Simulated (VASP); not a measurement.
## CoSi: electronic free energy of the static lattice less the lowest against volume, fitted and tested on a withheld row

The database entry behind the starting cell differs from later determinations by our own check (0.1 to 0.3 % short, probably kX units), so it need not match the best structure at ambient conditions.

System: CoSi, 4 Co and 4 Si in the cell, space group P2_13. From the study “CoSi: structure and properties in VASP”.

Method: r2SCAN, spin-polarised from a ferromagnetic start; plane waves and PAW (Co, Si) (VASP 6.6.1). Settings shared by all rows: PAW datasets (Co, Si), PAW release PBE 64, 5×5×5 k-mesh, ENCUT 400 eV, ISMEAR 0, SIGMA 0.05 eV, starting moments 2 2 2 2 0 0 0 0 μB. Only the typed magnetic starts were tried, so the magnetic ground state may differ and with it the other results. No search among competing phases was made, and a listed structure need not be the one stable at ambient conditions. All values are for a static lattice at zero temperature.

Each row is one run; the cell is scaled evenly and the fractional positions agree within 0.0002.

Results; the value marked ? is withheld:

```csv
volume (Å³/atom),electronic free energy of the static lattice less the lowest (meV/atom)
9.8863,?
10.097,15.36
10.307,3.94
10.517,0.00
10.728,2.69
10.938,11.31
11.148,25.27
```

Q: Choose a law, fit it, and give the withheld electronic free energy of the static lattice less the lowest (volume = 9.8863 Å³/atom).

**Law.** Energy against volume follows the Birch–Murnaghan form, which is a polynomial in the Eulerian strain: third order, a cubic in t = (V/10.517)^(−2/3) − 1. In symbols, E = c0 + c1 t + c2 t² + c3 t³, with electronic free energy of the static lattice less the lowest in meV/atom.

**Fit.** Least squares on 6 rows gives c0 = -0.013992, c1 = 39.3992, c2 = 18670.3 and c3 = 5814.12.

```csv
volume (Å³/atom),t,computed,fit,computed − fit
10.097,0.027542,15.36,15.355,0.005
10.307,0.013537,3.94,3.955,-0.015
10.517,0,0.00,-0.014,0.014
10.728,-0.013155,2.69,2.686,0.004
10.938,-0.025827,11.31,11.322,-0.012
11.148,-0.0381,25.27,25.265,0.005
```

The slope vanishes at t = -0.001056, so the minimum lies at V = 10.517 × (1 + t)^(−3/2) = 10.53 Å³/atom. There B = V d²E/dV² = (4/9)(1 + t)² (d²E/dt²) / V = 252 GPa.

**Prediction.** At volume = 9.8863 Å³/atom, t = 0.04209, so the law predicts 35.154 meV/atom. The computed value is 35.23 meV/atom, 0.076 above the prediction. The row lies beyond the fitted rows, so this is an extrapolation. The miss is 7.3 times the rms residual of the fit, 0.010.

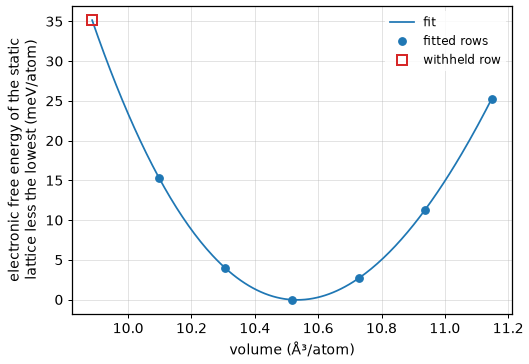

The rows, the fitted law and the withheld row.

Wall times in the study that this comes from, which may hold more runs than are used here (VASP, SCF, r2SCAN, spin-polarised, CoSi, 8 atoms, k-mesh 5×5×5, cutoff 400 eV): 7 runs, 58 to 84 s each, on 4 MPI ranks of Intel Xeon Platinum 8375C at 2.90GHz (Ice Lake), shared host.

[Lines on the potential files, build, host, timing and source positions are cut from VASP's logs without a mark.]

[Logs are printed without paths, hosts, clocks, repeated set-up lines and the standing remarks that a program may print on its own settings, such as how far it seeks lower states.]

[Hosts, paths, dates, database ids (printed as entryN), source tags and the programs' standing remarks are cut or masked in the printed files.]

[A measured line is paired with the nearest computed mode of its activity, which favours agreement.]

[In band tables of VASP the shares of atoms and orbitals are scaled to a sum of 1 inside the atoms' spheres.]
